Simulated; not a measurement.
# Run report: C3H9Ga, geometry relaxation

System: C3H9Ga.
Method: RKS r2SCAN-D4/def2-SVP.

The geometry: GFN2-xTB start. Figures and captions count atoms from 1; the log counts them from 0 in places.

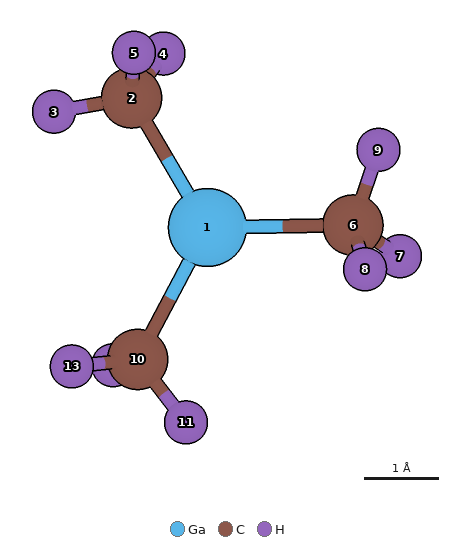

**Figure 1.** The starting structure (ball-and-stick view, seen at a tilt; atoms are numbered from 1 in the order of the input). Sticks mark near contacts. Bond lengths as drawn: C–Ga 2.05 Å and C–H 1.09 Å.

The input:
```yaml
crystal:
  periodic: [false, false, false]
  atoms:
    - {symbol: Ga, position_ang: [-0.001390, 0.002280, -0.005110]}
    - {symbol: C, position_ang: [2.044120, -0.007570, -0.014230]}
    - {symbol: H, position_ang: [2.434530, -1.027120, -0.070260]}
    - {symbol: H, position_ang: [2.443740, 0.455010, 0.893810]}
    - {symbol: H, position_ang: [2.442340, 0.554430, -0.863920]}
    - {symbol: C, position_ang: [-1.018710, 1.777850, -0.003140]}
    - {symbol: H, position_ang: [-1.601050, 1.893740, 0.915780]}
    - {symbol: H, position_ang: [-1.723720, 1.830200, -0.837950]}
    - {symbol: H, position_ang: [-0.340120, 2.632160, -0.079890]}
    - {symbol: C, position_ang: [-1.026590, -1.767550, 0.012570]}
    - {symbol: H, position_ang: [-2.108240, -1.612330, -0.028200]}
    - {symbol: H, position_ang: [-0.802430, -2.337480, 0.918910]}
    - {symbol: H, position_ang: [-0.742490, -2.393610, -0.838370]}
basis:
  gaussian: {orbitals: def2-SVP}
hamiltonian: {xc: r2scan, dispersion: d4}
scf: {lower_state_search: "off"}
output: {orbitals: {seedname: orbitals}}
relax: {f_tol: 0.02, max_steps: 100}
```

Machine: 4 threads of Arm Neoverse V2, 23 GiB of memory available, shared host.

Launched with:
```bash
dft run in.yaml --threads 4 --pin off --events-out ev --progress --plain --max-ram 3916MiB
```

What the program printed:
```
Functional definition: r2SCAN
  name "r2SCAN"
  cite "Furness, Kaplan, Ning, Perdew & Sun, J. Phys. Chem. Lett. 11, 8208 (2020) doi:10.1021/acs.jpclett.0c02405"
  cite "Furness, Kaplan, Ning, Perdew & Sun, J. Phys. Chem. Lett. 11, 9248 (2020) doi:10.1021/acs.jpclett.0c03077"
  parent r2scan
  parameter k0 = 0.174
  parameter k1 = 0.065
  parameter a1 = 4.9479
  exchange = r2scan_x(k0 = k0, k1 = k1, a1 = a1)
  correlation = r2scan_c
these checks for a lower state are left out or cut short: stability, starts, cluster_reference, orbital_swaps, neighbouring_geometries, increment
1351 factors; their error is unknown
mean field evaluation 1: about -55607.5317 eV, gradient 8.5e1 eV
mean field evaluation 2: about -55594.2385 eV, gradient 1.1e2 eV
mean field evaluation 4: about -55624.5707 eV, gradient 5.1e0 eV
mean field evaluation 8: about -55624.6146 eV, gradient 9.4e-2 eV
mean field evaluation 16: about -55624.5642 eV, gradient 5.2e-4 eV
mean field -55624.56422837 eV, -2044.1650317088 hartree, gradient 7.9e-6 eV, S^2 0.000000; 0 other end points of the search recorded, 0 dependent functions left out
the calculation of the forces begins
reference -55624.56424011 eV, -2044.1650321403 hartree; 29, 29 occupied and 90, 90 virtual orbitals, 1351 factors
relax step   1: F+E_penalty+E_count = -55624.61989307 eV  Δ(F+E_penalty+E_count) = +0.000e0 eV  max|allowed force component| = 1.050e0 eV/Å  Δτ_max = 0.0000 Å  (15 SCF iters, accepted)
these checks for a lower state are left out or cut short: stability, starts, cluster_reference, orbital_swaps, neighbouring_geometries, increment
1351 factors; their error is unknown
mean field -55624.67490226 eV, -2044.1690988993 hartree, gradient 8.3e-7 eV, S^2 0.000000; 0 other end points of the search recorded, 0 dependent functions left out
the calculation of the forces begins
reference -55624.67491387 eV, -2044.1690993259 hartree; 29, 29 occupied and 90, 90 virtual orbitals, 1351 factors
relax step   2: F+E_penalty+E_count = -55624.73165973 eV  Δ(F+E_penalty+E_count) = -1.118e-1 eV  max|allowed force component| = 4.203e-1 eV/Å  Δτ_max = 0.0733 Å  (18 SCF iters, accepted)
these checks for a lower state are left out or cut short: stability, starts, cluster_reference, orbital_swaps, neighbouring_geometries, increment
1351 factors; their error is unknown
mean field evaluation 32: about -55624.6856 eV, gradient 9.0e-7 eV
mean field -55624.68556098 eV, -2044.1694906000 hartree, gradient 9.7e-7 eV, S^2 0.000000; 0 other end points of the search recorded, 0 dependent functions left out
the calculation of the forces begins
reference -55624.68557257 eV, -2044.1694910258 hartree; 29, 29 occupied and 90, 90 virtual orbitals, 1351 factors
relax step   3: F+E_penalty+E_count = -55624.74264946 eV  Δ(F+E_penalty+E_count) = -1.099e-2 eV  max|allowed force component| = 5.478e-2 eV/Å  Δτ_max = 0.0236 Å  (18 SCF iters, accepted)
these checks for a lower state are left out or cut short: stability, starts, cluster_reference, orbital_swaps, neighbouring_geometries, increment
1351 factors; their error is unknown
mean field -55624.68598221 eV, -2044.1695060799 hartree, gradient 2.5e-6 eV, S^2 0.000000; 0 other end points of the search recorded, 0 dependent functions left out
the calculation of the forces begins
reference -55624.68599380 eV, -2044.1695065060 hartree; 29, 29 occupied and 90, 90 virtual orbitals, 1351 factors
relax step   4: F+E_penalty+E_count = -55624.74305006 eV  Δ(F+E_penalty+E_count) = -4.006e-4 eV  max|allowed force component| = 5.803e-3 eV/Å  Δτ_max = 0.0060 Å  (12 SCF iters, accepted)
```

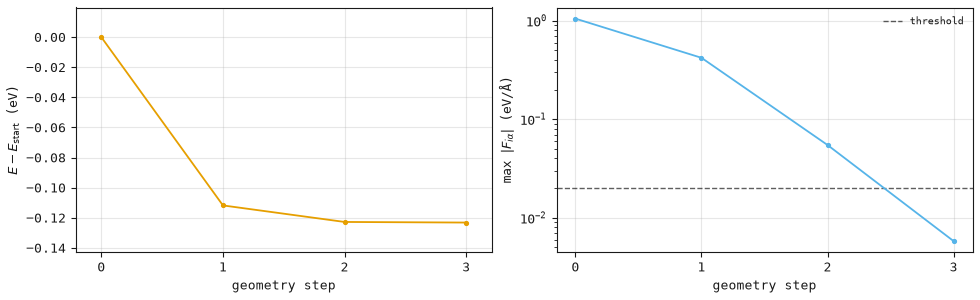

**Figure 2.** Progress of the relaxation, step by step (the first geometry is step 0 here and step 1 in the log).

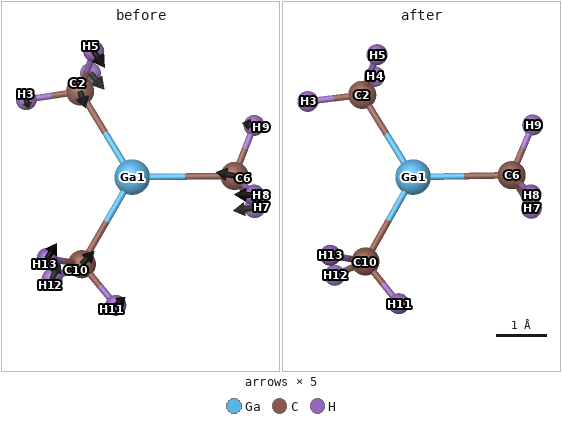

**Figure 3.** Before (left) and after (right) the relaxation, at one scale (ball-and-stick view, seen at a tilt). The black arrows give the displacements, magnified 5 times. H7 moves most after the best rigid fit: 0.089 Å. Largest moves by element: H 0.089 Å, C 0.078 Å, Ga 0.004 Å. Among the contacts that change: Ga1–C10 2.045 → 1.972 Å, C10–H11 1.093 → 1.101 Å. Among the angles that change: Ga1–C2–H3 111.2° → 113.6°. Over 3 geometry steps the energy falls by 0.123 eV. The largest force component goes from 1 to 0.0058 eV/Å. (Atoms are counted from 1 in the order of the input.)

```
Total energy: -55624.74306165 eV, -2044.1716037106 hartree
Atom 0 at    -0.000272     0.000534    -0.008898 Å, force     0.001229    -0.002978    -0.003673 eV/Å
Atom 1 at     1.971665    -0.023314    -0.015360 Å, force    -0.003272    -0.001441     0.001032 eV/Å
Atom 2 at     2.399266    -1.036394    -0.062429 Å, force    -0.000806     0.002684     0.000132 eV/Å
Atom 3 at     2.356395     0.469663     0.894391 Å, force     0.004770     0.002084    -0.000308 eV/Å
Atom 4 at     2.360203     0.558221    -0.868837 Å, force     0.004226     0.000880     0.000229 eV/Å
Atom 5 at    -0.966984     1.719523    -0.005724 Å, force     0.005803    -0.002035     0.001451 eV/Å
Atom 6 at    -1.567584     1.810931     0.916085 Å, force    -0.002414     0.001932    -0.000405 eV/Å
Atom 7 at    -1.682278     1.760844    -0.844889 Å, force    -0.000878     0.001774     0.000105 eV/Å
Atom 8 at    -0.304591     2.596053    -0.070584 Å, force    -0.002733     0.001315     0.000123 eV/Å
Atom 9 at    -1.004913    -1.696286     0.011087 Å, force    -0.003095     0.004457     0.001479 eV/Å
Atom 10 at    -2.096642    -1.560588    -0.019500 Å, force    -0.000786    -0.004122     0.000107 eV/Å
Atom 11 at    -0.755119    -2.271961     0.919286 Å, force    -0.000783    -0.002913    -0.000711 eV/Å
Atom 12 at    -0.709156    -2.327218    -0.844629 Å, force    -0.001260    -0.001637     0.000438 eV/Å
Dipole moment:    -0.000031     0.000599     0.003835 e Å
Checks for a lower state left out: stability, starts, cluster_reference, orbital_swaps, neighbouring_geometries, increment
```

Trajectory as extended XYZ (Å, eV, eV/Å), 4 frames, from step=1 to step=4:
```
13
Properties=species:S:1:pos:R:3:forces:R:3 step=1 energy=-55624.61989
Ga   -0.0014    0.0023   -0.0051   -0.0066   0.0218   0.0144
C     2.0441   -0.0076   -0.0142   -1.0498  -0.1421   0.0043
H     2.4345   -1.0271   -0.0703    0.0689  -0.2633  -0.0117
H     2.4437    0.4550    0.8938    0.0270   0.1648   0.2451
H     2.4423    0.5544   -0.8639    0.0313   0.2025  -0.2362
C    -1.0187    1.7778   -0.0031    0.6527  -0.8351  -0.0307
H    -1.6011    1.8937    0.9158   -0.1601  -0.0534   0.2689
H    -1.7237    1.8302   -0.8379   -0.1948  -0.0729  -0.2305
H    -0.3401    2.6322   -0.0799    0.1904   0.1656  -0.0134
C    -1.0266   -1.7675    0.0126    0.4009   0.9823  -0.0330
H    -2.1082   -1.6123   -0.0282   -0.2439   0.0846  -0.0066
H    -0.8024   -2.3375    0.9189    0.1335  -0.1221   0.2660
H    -0.7425   -2.3936   -0.8384    0.1506  -0.1327  -0.2365
13
Properties=species:S:1:pos:R:3:forces:R:3 step=2 energy=-55624.73166
Ga   -0.0011    0.0024   -0.0056    0.0043  -0.0107  -0.0047
C     1.9915   -0.0192   -0.0146   -0.4203  -0.0711  -0.0018
H     2.3989   -1.0386   -0.0695    0.0459  -0.0231   0.0008
H     2.3710    0.4613    0.9006    0.0582   0.0463   0.0371
H     2.3708    0.5609   -0.8696    0.0586   0.0521  -0.0329
C    -0.9836    1.7360   -0.0046    0.2867  -0.3238  -0.0132
H    -1.5703    1.8288    0.9224   -0.0680   0.0255   0.0450
H    -1.6936    1.7683   -0.8450   -0.0717   0.0210  -0.0323
H    -0.3073    2.5993   -0.0787   -0.0066   0.0558   0.0018
C    -1.0084   -1.7167    0.0117    0.1320   0.4116  -0.0115
H    -2.0962   -1.5642   -0.0270   -0.0501  -0.0353   0.0019
H    -0.7648   -2.2805    0.9252    0.0139  -0.0745   0.0458
H    -0.7070   -2.3378   -0.8454    0.0170  -0.0738  -0.0359
13
Properties=species:S:1:pos:R:3:forces:R:3 step=3 energy=-55624.74265
Ga   -0.0004    0.0002   -0.0089   -0.0008   0.0027   0.0047
C     1.9719   -0.0213   -0.0151   -0.0469  -0.0286  -0.0027
H     2.3939   -1.0365   -0.0653    0.0204   0.0094   0.0005
H     2.3550    0.4680    0.8969    0.0169   0.0065   0.0003
H     2.3576    0.5615   -0.8685    0.0197   0.0050   0.0003
C    -0.9672    1.7191   -0.0055    0.0433  -0.0277  -0.0037
H    -1.5635    1.8099    0.9186   -0.0181   0.0141   0.0005
H    -1.6821    1.7558   -0.8446   -0.0185   0.0178   0.0007
H    -0.3018    2.5931   -0.0738   -0.0152   0.0085   0.0008
C    -1.0053   -1.6971    0.0112    0.0077   0.0548  -0.0020
H    -2.0966   -1.5589   -0.0223    0.0012  -0.0145   0.0002
H    -0.7562   -2.2686    0.9216   -0.0034  -0.0228   0.0003
H    -0.7054   -2.3251   -0.8446   -0.0062  -0.0252   0.0001
13
Properties=species:S:1:pos:R:3:forces:R:3 step=4 energy=-55624.74305
Ga   -0.0003    0.0005   -0.0089    0.0012  -0.0030  -0.0037
C     1.9717   -0.0233   -0.0154   -0.0033  -0.0014   0.0010
H     2.3993   -1.0364   -0.0624   -0.0008   0.0027   0.0001
H     2.3564    0.4697    0.8944    0.0048   0.0021  -0.0003
H     2.3602    0.5582   -0.8688    0.0042   0.0009   0.0002
C    -0.9670    1.7195   -0.0057    0.0058  -0.0020   0.0015
H    -1.5676    1.8109    0.9161   -0.0024   0.0019  -0.0004
H    -1.6823    1.7608   -0.8449   -0.0009   0.0018   0.0001
H    -0.3046    2.5961   -0.0706   -0.0027   0.0013   0.0001
C    -1.0049   -1.6963    0.0111   -0.0031   0.0045   0.0015
H    -2.0966   -1.5606   -0.0195   -0.0008  -0.0041   0.0001
H    -0.7551   -2.2720    0.9193   -0.0008  -0.0029  -0.0007
H    -0.7092   -2.3272   -0.8446   -0.0013  -0.0016   0.0004
```

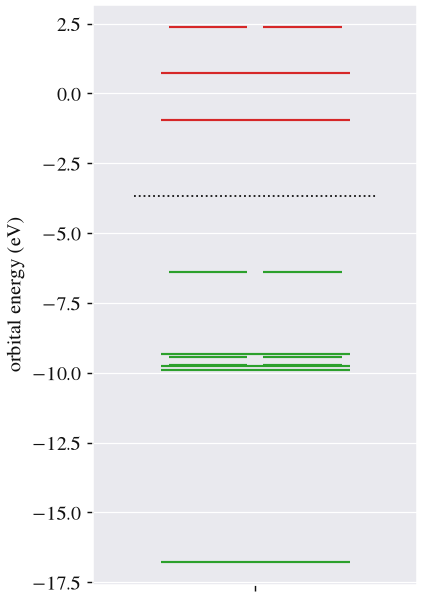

**Figure 4.** Orbital energies near the frontier; the dotted line parts filled from empty levels, and levels within 0.02 eV of each other stand side by side. Highest filled −6.41 eV, lowest empty −0.96 eV, 5.45 eV apart.

Key numbers:

- outcome: converged
- total energy: −55624.7431 eV
- mean-field energy: −55624.6860 eV
- dispersion energy: −0.0571 eV
- HOMO: −6.41 eV
- LUMO: −0.96 eV
- largest force (length of the vector) at the end: 0.006 eV/Å
- dipole moment: 0.02 D
- wall time: 6 s (CPU time 21 s)
- peak memory: 0.17 GiB
